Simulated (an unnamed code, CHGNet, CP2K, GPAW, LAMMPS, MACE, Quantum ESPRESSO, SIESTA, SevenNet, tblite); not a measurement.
**Free surface of ionic liquid triethylsulfonium Cl- with Li salt at 450 K (71 atoms) in SIESTA**

Aim: run free surface of ionic liquid triethylsulfonium Cl- with Li salt at 450 K (71 atoms) in SIESTA and see how near its forces come to a plane-wave reference.

Main program and level: SIESTA 5.4.2; the method is named at each step.

## Step 1: Starting point

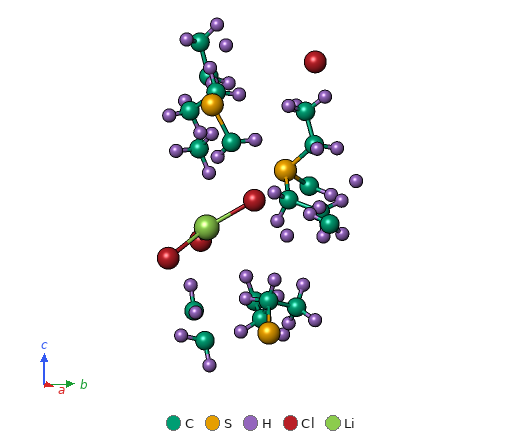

The cell as given, from the side, with the c axis up (carbon teal, sulfur orange, hydrogen purple, chlorine red, lithium green). Bonds to atoms that aren't drawn are left out.

The cell holds 71 atoms: 18 C, 3 S, 45 H, 4 Cl and 1 Li. Cell: a = 8.913 Å, b = 8.913 Å, c = 21.571 Å, α = 90.0°, β = 90.0°, γ = 90.0°. 3 triethylsulfonium, 4 Cl-, 1 Li+ placed at random, at 1.11 g/cm³, as a film with 12 Å of vacuum; overlaps pushed apart, then 10 ps at 490 K with Joung-Cheatham ions (J. Phys. Chem. B 112, 9020 (2008)); MMFF94 bonds, angles, torsions, charges and radii (Halgren, J. Comput. Chem. 17, 490 (1996)) in harmonic and 12-6 forms; charges of ions scaled by 0.8. Snapshot after 30 ps at 450 K and fixed volume. Vacuum lies along c.

The yardstick, on the same geometry:

- method: Kohn-Sham DFT, PBE, PAW, plane waves (unnamed code); cutoff 420 eV, Γ point, fermi-dirac smearing of 0.05 eV; PAW set soft_2
- r.m.s. force component: 1.025 eV/Å
- longest force: 4.289 eV/Å
- gap (highest filled to lowest empty level): 0.8237 eV
- SCF cycles: 8
- time: 4.2 s on 8 threads of Arm Neoverse V2, shared host
- CPU time: 29 s

## Step 2: PBE, DZP, shift 0.01 Ry, mesh 300 Ry

Method: Kohn-Sham DFT, PBE, PseudoDojo 0.4.1 norm-conserving pseudopotentials (converted to PSML), numerical atomic orbitals (DZP), diagonalisation.

The .psml files are PseudoDojo norm-conserving potentials that we converted to this format, checked against plane waves on the same files for H, C, O, Si, Ge and Ca alone.

Input file input.fdf:

```
SystemLabel cell
NumberOfAtoms 71
NumberOfSpecies 5
%block ChemicalSpeciesLabel
  1 6 C
  2 16 S
  3 1 H
  4 17 Cl
  5 3 Li
%endblock ChemicalSpeciesLabel
LatticeConstant 1.0 Ang
%block LatticeVectors
  8.91343 0.00000 0.00000
  0.00000 8.91343 0.00000
  0.00000 0.00000 21.57117
%endblock LatticeVectors
PAO.BasisSize DZP
PAO.EnergyShift 0.01 Ry
PAO.Polarization.NonPerturbative T
XC.Functional GGA
XC.Authors PBE
MeshCutoff 300 Ry
%block kgrid_Monkhorst_Pack
  1 0 0 0.0
  0 1 0 0.0
  0 0 1 0.0
%endblock kgrid_Monkhorst_Pack
SolutionMethod diagon
OccupationFunction FD
ElectronicTemperature 580 K
SCF.Mixer.Method Pulay
SCF.Mixer.Weight 0.15
SCF.Mixer.History 8
SCF.Mix Hamiltonian
MaxSCFIterations 300
SCF.DM.Tolerance 1e-04
SCF.H.Tolerance 1.0e-3 eV
WriteForces T
Write.HirshfeldPop T
Write.VoronoiPop T
Write.DM F
Write.H F
XML.Write F
AtomicCoordinatesFormat Fractional
%block AtomicCoordinatesAndAtomicSpecies
  0.98103 0.76310 0.08700 1
  0.06045 0.83475 0.14274 1
  0.18694 0.69586 0.17676 2
  0.33975 0.68320 0.12226 1
  0.42634 0.81942 0.10026 1
  0.28047 0.81880 0.22884 1
  0.25358 0.78075 0.29425 1
  0.04207 0.73083 0.04488 3
  0.90461 0.83829 0.06565 3
  0.91014 0.68042 0.10572 3
  0.13393 0.92740 0.12664 3
  0.98398 0.89064 0.17129 3
  0.41316 0.60035 0.13796 3
  0.29272 0.63677 0.07945 3
  0.42780 0.83524 0.05084 3
  0.38668 0.93125 0.12018 3
  0.54567 0.79386 0.11099 3
  0.24940 0.93466 0.22090 3
  0.39271 0.81134 0.22327 3
  0.30101 0.86659 0.32392 3
  0.13489 0.75770 0.30344 3
  0.31180 0.68784 0.30680 3
  0.11002 0.29076 0.21974 1
  0.96237 0.28967 0.24949 1
  0.95222 0.19841 0.32382 2
  0.76718 0.25132 0.34454 1
  0.66434 0.14365 0.30646 1
  0.05383 0.34898 0.36089 1
  0.04737 0.30706 0.42829 1
  0.15684 0.17087 0.21665 3
  0.19961 0.33613 0.25056 3
  0.11454 0.33829 0.17190 3
  0.87370 0.23943 0.21942 3
  0.94973 0.40764 0.25386 3
  0.75344 0.22467 0.39266 3
  0.73858 0.36880 0.33930 3
  0.64570 0.19724 0.26244 3
  0.70256 0.03621 0.29822 3
  0.55292 0.14063 0.32379 3
  0.00472 0.45436 0.34597 3
  0.17111 0.34359 0.35006 3
  0.93632 0.26821 0.44066 3
  0.13432 0.22645 0.43586 3
  0.08905 0.38234 0.46362 3
  0.75859 0.64335 0.91881 1
  0.82842 0.49444 0.93352 1
  0.98379 0.46782 0.87302 2
  0.04415 0.27921 0.89838 1
  0.94856 0.16351 0.85840 1
  0.12076 0.55977 0.91803 1
  0.26544 0.56612 0.88634 1
  0.70286 0.68596 0.96169 3
  0.66331 0.62323 0.88514 3
  0.84060 0.71842 0.89448 3
  0.88547 0.51322 0.97600 3
  0.73984 0.40107 0.93650 3
[... 11 atom lines left out ...]
  0.76605 0.73307 0.40266 4
  0.67238 0.45473 0.12870 4
  0.28517 0.26609 0.04217 4
  0.56341 0.24400 0.07364 5
%endblock AtomicCoordinatesAndAtomicSpecies
```

The run is started by

```sh
OMP_NUM_THREADS=1 siesta < input.fdf > output.txt
```

The program printed:

```text
Version         : 5.4.2
reinit: System Name:
reinit: System Label: cell
initatom: Reading input for the pseudopotentials and atomic orbitals ----------
Species number:   1 Atomic number:    6 Label: C
Species number:   2 Atomic number:   16 Label: S
Species number:   3 Atomic number:    1 Label: H
Species number:   4 Atomic number:   17 Label: Cl
Species number:   5 Atomic number:    3 Label: Li
Ground state valence configuration (from tables):   2s02  2p02  3d00  4f00
Ground state valence configuration (from tables):   3s02  3p04  3d00  4f00
Ground state valence configuration (from tables):   1s01  2p00  3d00  4f00
Ground state valence configuration (from tables):   3s02  3p05  3d00  4f00
Ground state valence configuration (from tables):   2s01  2p00  3d00  4f00
---- Processing specs for species: C
GGA--PBE XC_GGA_X_PBE--XC_GGA_C_PBE pb
---- Processing specs for species: S
GGA--PBE XC_GGA_X_PBE--XC_GGA_C_PBE pb
---- Processing specs for species: H
GGA--PBE XC_GGA_X_PBE--XC_GGA_C_PBE pb
---- Processing specs for species: Cl
GGA--PBE XC_GGA_X_PBE--XC_GGA_C_PBE pb
---- Processing specs for species: Li
GGA--PBE XC_GGA_X_PBE--XC_GGA_C_PBE pb
Semicore shell(s) with  2 electrons included in the valence for Li
Semicore shell(s): 1s
C pseudopotential only contains V_ls up to l=1 -- lmxkb reset.
S pseudopotential only contains V_ls up to l=2 -- lmxkb reset.
H pseudopotential only contains V_ls up to l=1 -- lmxkb reset.
Cl pseudopotential only contains V_ls up to l=2 -- lmxkb reset.
Li pseudopotential only contains V_ls up to l=1 -- lmxkb reset.
Using PAO.SplitTailNorm
%block ChemicalSpeciesLabel
    1    6 C                       # Species index, atomic number, species label
    2   16 S                       # Species index, atomic number, species label
    3    1 H                       # Species index, atomic number, species label
    4   17 Cl                      # Species index, atomic number, species label
[... lines left out ...]
Total number of electrons:   166.000000
[... lines left out ...]
outcell: Cell angles (23,13,12) (deg):     90.0000     90.0000     90.0000
outcell: Cell volume (Ang**3)        :   1713.8129
Gamma-point calculation with interaction between periodic images
Gamma-point calculation with interaction between periodic images
Some features might not work optimally:
Some features might not work optimally:
e.g. DM initialization from atomic data
e.g. DM initialization from atomic data
new_DM -- step:     1
Initializing Density Matrix...
Attempting to read DM from file... Failed...
DM filled with atomic data:
InitMesh: MESH = 96 x 96 x 240 = 2211840
InitMesh: Mesh cutoff (required, used) =   300.000   320.594 Ry
stepf: Fermi-Dirac step function
        iscf     Eharris(eV)        E_KS(eV)     FreeEng(eV)     dDmax    Ef(eV) dHmax(eV)
   scf:    1    -6529.522922    -6517.567856    -6517.567856  1.951344 -5.003294  9.069005
   scf:    2    -6540.818730    -6530.034724    -6530.034724  0.163808 -4.610156  6.670374
   scf:    3    -6541.902354    -6538.770006    -6538.770904  0.354263 -3.333923  2.111886
[...]
scf:   22    -6539.129108    -6539.129073    -6539.165839  0.000059 -2.810142  0.001824
   scf:   23    -6539.129164    -6539.129119    -6539.165839  0.000081 -2.810162  0.000239
SCF Convergence by DM+H criterion
max |DM_out - DM_in|         :     0.0000806373
max |H_out - H_in|      (eV) :     0.0002392513
SCF cycle converged after 23 iterations
Using DM_out to compute the final energy and forces
siesta: E_KS(eV) =            -6539.1291
siesta: E_KS - E_eggbox =     -6539.1291
siesta: Atomic forces (eV/Ang):
     1    0.865064    0.827112    0.389343
     2    1.945252   -0.541493   -3.813218
     3   -0.249001    0.263782   -0.045847
[...]
70    0.142276    0.325376    0.181976
    71   -0.191356    0.068161   -0.466547
----------------------------------------
   Tot   -0.002937   -0.001228   -0.001429
----------------------------------------
   Max    4.319964
   Res    1.180555    sqrt( Sum f_i^2 / 3N )
----------------------------------------
   Max    4.319964    constrained
Stress tensor Voigt[x,y,z,yz,xz,xy] (kbar):      -21.71      -12.22      -15.73       -0.84        5.18        6.37
(Free)E + p*V (eV/cell)    -6521.4575
Target enthalpy (eV/cell)    -6539.1658
siesta: Program's energy decomposition (eV):
siesta: Ebs     =     -2092.024949
siesta: Eions   =     11423.273341
siesta: Ena     =      3504.240329
siesta: Ekin    =      3795.303087
siesta: Enl     =        17.788160
siesta: DEna    =      -172.975361
siesta: DUscf   =        22.230866
siesta: Ex      =     -2097.096772
siesta: Ec      =      -185.346087
siesta: Exc     =     -2282.442859
siesta: Eharris =     -6539.129164
siesta: Etot    =     -6539.129119
siesta: FreeEng =     -6539.165839
siesta: Final energy (eV):
siesta:  Band Struct. =   -2092.024949
siesta:       Kinetic =    3795.303087
siesta:       Hartree =   12256.478655
siesta:         Exch. =   -2097.096772
siesta:         Corr. =    -185.346087
siesta:   Exch.-corr. =   -2282.442859
siesta:  Ion-electron =  -27950.592050
siesta:       Ion-ion =    7642.124048
siesta:         Total =   -6539.129119
siesta:         Fermi =      -2.810162
siesta: Stress tensor (static) (eV/Ang**3):
siesta:    -0.013549    0.003975    0.003236
siesta:     0.003975   -0.007628   -0.000526
siesta:     0.003236   -0.000526   -0.009821
siesta: Cell volume =       1713.812941 Ang**3
siesta: Pressure (static):
siesta:                Solid            Molecule  Units
siesta:           0.00011254          0.00005564  Ry/Bohr**3
siesta:           0.01033271          0.00510846  eV/Ang**3
siesta:          16.55482943          8.18465078  kBar
    Orbital volume contribution        =          22.129008 eV
    (Free)E + p_basis*V_orbitals       =       -6517.036832 eV
    (Free)Eharris+ p_basis*V_orbitals  =       -6517.036877 eV
Hirshfeld Atomic Populations:
Atom #   charge [q] valence [e]  Species
     1    -0.082656    4.082656  C
     2    -0.004778    4.004778  C
     3     0.403311    5.596689  S
     4    -0.020529    4.020529  C
[...]
8     0.032869    0.967131  H
     9     0.028070    0.971930  H
    10     0.011701    0.988299  H
[...]
25     0.411748    5.588252  S
[...]
47     0.363024    5.636976  S
[...]
67    -0.466113    7.466113  Cl
    68    -0.762787    7.762787  Cl
    69    -0.439053    7.439053  Cl
[...]
71     0.019662    2.980338  Li
--------------------
 Total     0.000005
Voronoi Atomic Populations:
Atom #   charge [q] valence [e]  Species
[...]
3     0.342750    5.657250  S
[...]
25     0.349044    5.650956  S
[...]
47     0.308836    5.691164  S
[...]
50    -0.017219    4.017219  C
    51    -0.026277    4.026277  C
[...]
65     0.013425    0.986575  H
    66     0.020983    0.979017  H
[...]
69    -0.418822    7.418822  Cl
    70    -0.462246    7.462246  Cl
    71    -0.036807    3.036807  Li
--------------------
 Total     0.000005
```

Banners, paths, timers and routine set-up lines are dropped from the logs unmarked, and long logs keep their key lines alone; longer cuts are marked.

Compared with the plane-wave run:

```
r.m.s. force component                  : 1.181 eV/Å
r.m.s. difference of force components   : 330 meV/Å
longest difference of force vectors     : 1017 meV/Å
force difference over r.m.s. force      : 32.19 %
slope of forces against the reference's : 1.111
correlation of force components         : 0.965
```

This run lies far from the reference in forces at the same functional.

Length of the force difference by element (eV/Å):

```tsv
element	atoms	mean	most
C	18	0.34	0.57
Cl	4	0.19	0.45
H	45	0.62	0.96
Li	1	0.16	0.16
S	3	0.84	1.0
```

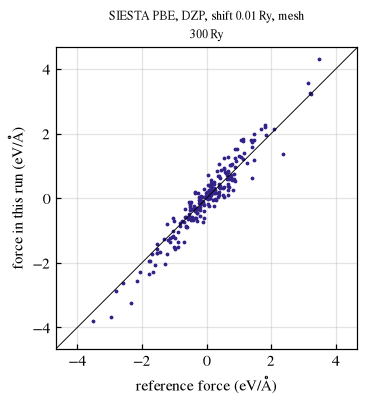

Force components against those of the reference; the line marks equality.

The surroundings of Li71, the only Li atom, nearest first, numbered as they follow in the input and with coordinates relative to it.

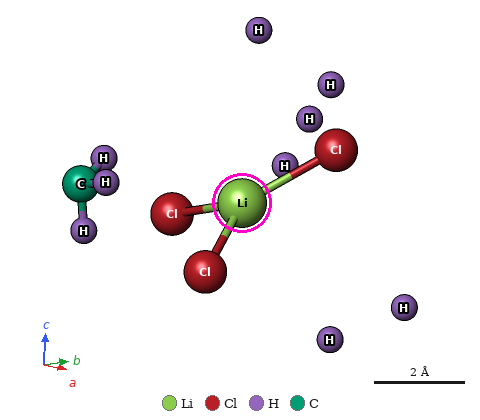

The atoms of the table, within 4.3 Å (arrows a, b, c point along x, y, z); some may hide others; the central atom is ringed.

```tsv
atom	x	y	z	distance (Å)	bonds	Hirshfeld charge (e)	Fx	Fy	Fz (eV/Å)
Li71	0.00	0.00	0.00	0.00	3	0.02	-0.19	0.07	-0.47
Cl67	0.87	-1.83	-1.25	2.38	1	-0.47	0.21	0.26	0.20
Cl69	0.97	1.88	1.19	2.43	1	-0.44	-0.12	-0.33	-0.14
Cl70	-2.48	0.20	-0.68	2.58	1	-0.48	0.14	0.33	0.18
H16	-1.58	-2.79	1.00	3.36	1	0.03	0.58	-0.61	-0.26
H56	1.57	1.40	-2.96	3.63	1	0.07	1.19	0.37	-0.15
H13	-1.34	3.18	1.39	3.72	1	0.03	1.76	-2.29	1.40
H15	-1.21	-3.64	-0.49	3.87	1	0.03	-0.34	0.18	-1.36
C5	-1.22	-3.78	0.57	4.02	4	-0.06	0.33	1.10	1.80
H17	-0.16	-4.01	0.81	4.10	1	0.03	0.16	0.58	0.29
H37	0.73	-0.42	4.07	4.16	1	0.03	0.01	0.51	-1.54
H33	2.77	-0.04	3.14	4.19	1	0.05	0.02	0.31	-0.05
H14	-2.41	3.50	0.13	4.25	1	0.03	-0.68	-0.90	-0.24
H55	2.87	2.40	-2.11	4.29	1	0.05	1.14	-0.70	1.79
```

Forces lie 32 % from the reference's.

## Step 3: PBE, SZ, shift 0.01 Ry, mesh 300 Ry

Method: Kohn-Sham DFT, PBE, PseudoDojo 0.4.1 norm-conserving pseudopotentials (converted to PSML), numerical atomic orbitals (SZ), diagonalisation.

Changes to input.fdf since step 2:

```diff
@@ -16,3 +16,3 @@
 %endblock LatticeVectors
-PAO.BasisSize DZP
+PAO.BasisSize SZ
 PAO.EnergyShift 0.01 Ry
```

The program printed:

```text
Version         : 5.4.2
reinit: System Name:
reinit: System Label: cell
initatom: Reading input for the pseudopotentials and atomic orbitals ----------
Species number:   1 Atomic number:    6 Label: C
Species number:   2 Atomic number:   16 Label: S
Species number:   3 Atomic number:    1 Label: H
Species number:   4 Atomic number:   17 Label: Cl
[... lines left out ...]
SCF Convergence by DM+H criterion
[... lines left out ...]
SCF cycle converged after 64 iterations
[... lines left out ...]
   Max    8.067209
[... lines left out ...]
   Max    8.067209    constrained
Stress tensor Voigt[x,y,z,yz,xz,xy] (kbar):      -92.53      -84.49      -83.22        2.38        7.76        9.73
[... lines left out ...]
siesta: FreeEng =     -6472.910141
[... lines left out ...]
siesta:         Fermi =      -2.246130
[... lines left out ...]
siesta:          86.74710536         49.05786050  kBar
[... lines left out ...]
    10     0.028804    0.971196  H
[...]
25     0.344029    5.655971  S
[...]
47     0.318283    5.681717  S
[...]
67    -0.479035    7.479035  Cl
    68    -0.539924    7.539924  Cl
    69    -0.515996    7.515996  Cl
[...]
71     0.221471    2.778529  Li
--------------------
 Total     0.000000
Voronoi Atomic Populations:
Atom #   charge [q] valence [e]  Species
[...]
3     0.381950    5.618050  S
[...]
25     0.348984    5.651016  S
[...]
47     0.330304    5.669696  S
[...]
50     0.008322    3.991678  C
    51     0.007730    3.992270  C
[...]
65    -0.000142    1.000142  H
    66     0.000275    0.999725  H
[...]
69    -0.523968    7.523968  Cl
    70    -0.513678    7.513678  Cl
    71     0.170372    2.829628  Li
--------------------
 Total    -0.000000
```

Compared with the plane-wave run:

```
r.m.s. force component                  : 2.405 eV/Å
r.m.s. difference of force components   : 1999 meV/Å
longest difference of force vectors     : 8354 meV/Å
force difference over r.m.s. force      : 195 %
slope of forces against the reference's : 1.351
correlation of force components         : 0.5757
```

This is a coarse setting, run to see what it loses.

Against the first run (32 %), the force difference from the reference is 195 % (64 SCF steps against 23), with 147 basis functions against 556: the smaller basis costs accuracy.

## Step 4: PBE, TZP, shift 0.01 Ry, mesh 300 Ry

Method: Kohn-Sham DFT, PBE, PseudoDojo 0.4.1 norm-conserving pseudopotentials (converted to PSML), numerical atomic orbitals (TZP), diagonalisation.

Changes to input.fdf since step 3:

```diff
@@ -16,3 +16,3 @@
 %endblock LatticeVectors
-PAO.BasisSize SZ
+PAO.BasisSize TZP
 PAO.EnergyShift 0.01 Ry
```

The program printed:

```text
Version         : 5.4.2
reinit: System Name:
reinit: System Label: cell
initatom: Reading input for the pseudopotentials and atomic orbitals ----------
Species number:   1 Atomic number:    6 Label: C
Species number:   2 Atomic number:   16 Label: S
Species number:   3 Atomic number:    1 Label: H
Species number:   4 Atomic number:   17 Label: Cl
Species number:   5 Atomic number:    3 Label: Li
Ground state valence configuration (from tables):   2s02  2p02  3d00  4f00
Ground state valence configuration (from tables):   3s02  3p04  3d00  4f00
Ground state valence configuration (from tables):   1s01  2p00  3d00  4f00
Ground state valence configuration (from tables):   3s02  3p05  3d00  4f00
Ground state valence configuration (from tables):   2s01  2p00  3d00  4f00
[... lines left out ...]
stepf: Fermi-Dirac step function
        iscf     Eharris(eV)        E_KS(eV)     FreeEng(eV)     dDmax    Ef(eV) dHmax(eV)
[... lines left out ...]
SCF Convergence by DM+H criterion
[... lines left out ...]
SCF cycle converged after 26 iterations
[... lines left out ...]
   Max    4.326335
[... lines left out ...]
   Max    4.326335    constrained
Stress tensor Voigt[x,y,z,yz,xz,xy] (kbar):      -21.47      -12.23      -15.63       -0.93        5.12        6.29
[... lines left out ...]
siesta: FreeEng =     -6540.150183
[... lines left out ...]
siesta:         Total =   -6540.115962
siesta:         Fermi =      -2.849708
siesta: Stress tensor (static) (eV/Ang**3):
siesta:    -0.013400    0.003929    0.003196
siesta:     0.003929   -0.007636   -0.000581
siesta:     0.003196   -0.000581   -0.009755
siesta: Cell volume =       1713.812941 Ang**3
siesta: Pressure (static):
siesta:                Solid            Molecule  Units
siesta:           0.00011179          0.00005298  Ry/Bohr**3
siesta:           0.01026369          0.00486481  eV/Ang**3
siesta:          16.44423790          7.79428474  kBar
    Orbital volume contribution        =          27.062050 eV
    (Free)E + p_basis*V_orbitals       =       -6513.088133 eV
    (Free)Eharris+ p_basis*V_orbitals  =       -6513.088104 eV
Hirshfeld Atomic Populations:
Atom #   charge [q] valence [e]  Species
     1    -0.084077    4.084077  C
     2    -0.006133    4.006133  C
     3     0.401706    5.598294  S
     4    -0.021328    4.021328  C
[...]
8     0.033004    0.966996  H
     9     0.028987    0.971013  H
    10     0.012596    0.987404  H
[...]
25     0.410695    5.589305  S
[...]
47     0.363655    5.636345  S
[...]
67    -0.466340    7.466340  Cl
    68    -0.768201    7.768201  Cl
    69    -0.439691    7.439691  Cl
[...]
71     0.020649    2.979351  Li
--------------------
 Total     0.000005
Voronoi Atomic Populations:
Atom #   charge [q] valence [e]  Species
[...]
3     0.341677    5.658323  S
[...]
25     0.349097    5.650903  S
[...]
47     0.310106    5.689894  S
[...]
50    -0.018504    4.018504  C
    51    -0.026033    4.026033  C
[...]
65     0.013251    0.986749  H
    66     0.021625    0.978375  H
[...]
69    -0.420716    7.420716  Cl
    70    -0.464315    7.464315  Cl
    71    -0.033616    3.033616  Li
--------------------
 Total     0.000005
```

Compared with the plane-wave run:

- r.m.s. force component: 1.18 eV/Å
- r.m.s. difference of force components: 339.3 meV/Å
- longest difference of force vectors: 974.4 meV/Å
- force difference over r.m.s. force: 33.1 %
- slope of forces against the reference's: 1.107
- correlation of force components: 0.9622

This run lies far from the reference in forces at the same functional.

Against the first run (32 %), the force difference from the reference is 33 %, with 702 basis functions against 556: size alone doesn't set the difference here.

[end of part 1 of 2]

[Also dropped from logs without a mark: logging warnings of Python, and SIESTA's first energy breakdown and zero terms.]

[Logs are printed without paths, hosts, clocks, repeated set-up lines and the standing remarks that a program may print on its own settings, such as how far it seeks lower states.]

[Hosts, paths, dates, database ids (printed as entryN), source tags and the programs' standing remarks are cut or masked in the printed files.]

[The MMFF94 radii named for the starting cell were scaled by 0.96; in molecules described by MMFF94, hydrogen bound to N, O or S took a small fixed 12-6 site in their place.]

[This study's Quantum ESPRESSO runs used version 7.5.]
